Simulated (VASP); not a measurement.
# Structure of TiGa₃

TiGa₃ in the tetragonal space group I4/mmm; a = 3.749 Å and c = 8.674 Å. This is the relaxed structure, by PBEsol in VASP.

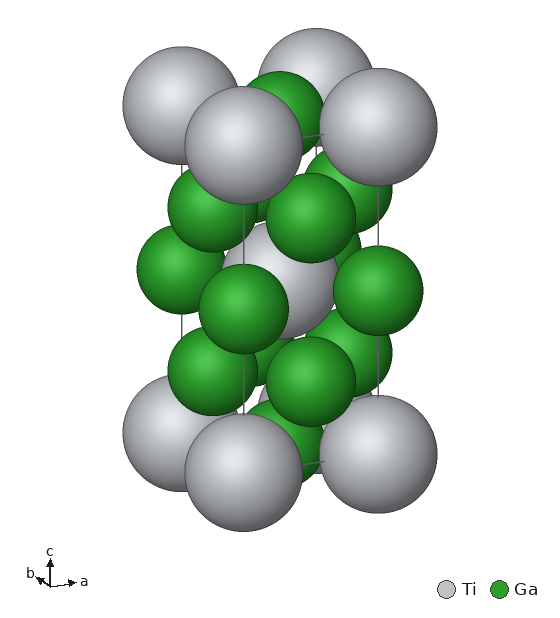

Balls are drawn so that nearest neighbours touch.

Each Ti has twelve Ga neighbours, four at 2.65 Å and eight at 2.87 Å, at the corners of a distorted cuboctahedron. Of the 6 Ga atoms in the cell, 2 have four Ti neighbours, 2.65 Å away, in a flat square. The other 4 have eight Ga and four Ti neighbours, four at 2.65 Å and eight at 2.87 Å, at the corners of a distorted cuboctahedron.

The conventional cell holds 2 formula units in 121.9 Å³, which makes a density of 7.00 g/cm³. The relaxed cell's volume is 3.3 % smaller than the measured one.

Run time: 8.6 min on 2 MPI ranks of AMD EPYC 9R14 (Zen 4), shared host (VASP, cell relaxation, PBEsol, TiGa3, 4 atoms, k-mesh 10×10×10, cutoff 520 eV).
